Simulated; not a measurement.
# Single-point calculation, with input and output: AlSiH3Cl (charge −1)

System: AlSiH3Cl, charge −1.
Method: RKS B3LYP-D4/def2-TZVPPD.

The geometry comes from this level: PBE0-D4/def2-TZVPD.

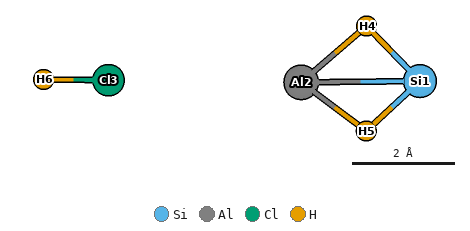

Fig. 1: The structure as given in the input (ball-and-stick view, seen on its broad side; atoms are numbered from 1 in the order of the input). Sticks mark near contacts.

Input file:
```yaml
crystal:
  periodic: [false, false, false]
  atoms:
    - {symbol: Si, position_ang: [-0.649894, -0.763468, -2.323306]}
    - {symbol: Al, position_ang: [0.348588, 0.165879, -0.387510]}
    - {symbol: Cl, position_ang: [0.813397, 2.044275, 2.919194]}
    - {symbol: H, position_ang: [-1.149557, -0.983322, -0.819443]}
    - {symbol: H, position_ang: [-0.760269, 0.763540, -1.858763]}
    - {symbol: H, position_ang: [0.958477, 2.682345, 4.035718]}
basis:
  gaussian: {orbitals: "def2-TZVPPD.json"}
total_charge: -1
hamiltonian: {xc: {name: B3LYP}, dispersion: d4}
```

Hardware: 2 threads of Arm Neoverse V1, 23 GiB of memory available, shared host.

Launch command:
```bash
dft run in.yaml --threads 2 --pin off --events-out ev --progress --plain --max-ram 4352MiB
```

Output:
```
Functional definition: B3LYP
  name "B3LYP"
  cite "Stephens, Devlin, Chabalowski & Frisch, J. Phys. Chem. 98, 11623 (1994) doi:10.1021/j100096a001"
  cite "Becke, Phys. Rev. A 38, 3098 (1988) doi:10.1103/PhysRevA.38.3098"
  cite "Lee, Yang & Parr, Phys. Rev. B 37, 785 (1988) doi:10.1103/PhysRevB.37.785"
  cite "Vosko, Wilk & Nusair, Can. J. Phys. 58, 1200 (1980) doi:10.1139/p80-159"
  parameter a0 = 0.2
  parameter ax = 0.72
  parameter ac = 0.81
  exchange = (1 - a0 - ax)*slater_x + ax*b88_x + a0*exact_x
  correlation = (1 - ac)*vwn_rpa_c + ac*lyp_c
1134 factors; their error is unknown
mean field evaluation 1: about -27045.8711 eV, gradient 2.2e1 eV
mean field evaluation 2: about -27026.9435 eV, gradient 5.3e1 eV
mean field evaluation 4: about -27047.9933 eV, gradient 3.1e0 eV
mean field evaluation 8: about -27048.0343 eV, gradient 1.5e-1 eV
mean field evaluation 16: about -27048.0899 eV, gradient 1.8e-4 eV
mean field -27048.08990203 eV, -993.9989700458 hartree, gradient 4.8e-5 eV, S^2 0.000000; 0 other end points of the search recorded, 0 dependent functions left out
reference -27048.09016954 eV, -993.9989798767 hartree; 24, 24 occupied and 174, 174 virtual orbitals, 1134 factors
Total energy: -27048.30847606 eV, -994.0070024933 hartree
```

Results in brief:

| quantity | value |
| --- | --- |
| outcome | converged |
| total energy | −27048.3085 eV |
| mean-field energy | −27048.0902 eV |
| dispersion energy | −0.2183 eV |
| SCF solution under orbital rotations | stable |
| wall time | 4 s (CPU time 7.7 s) |
| peak memory | 0.32 GiB |
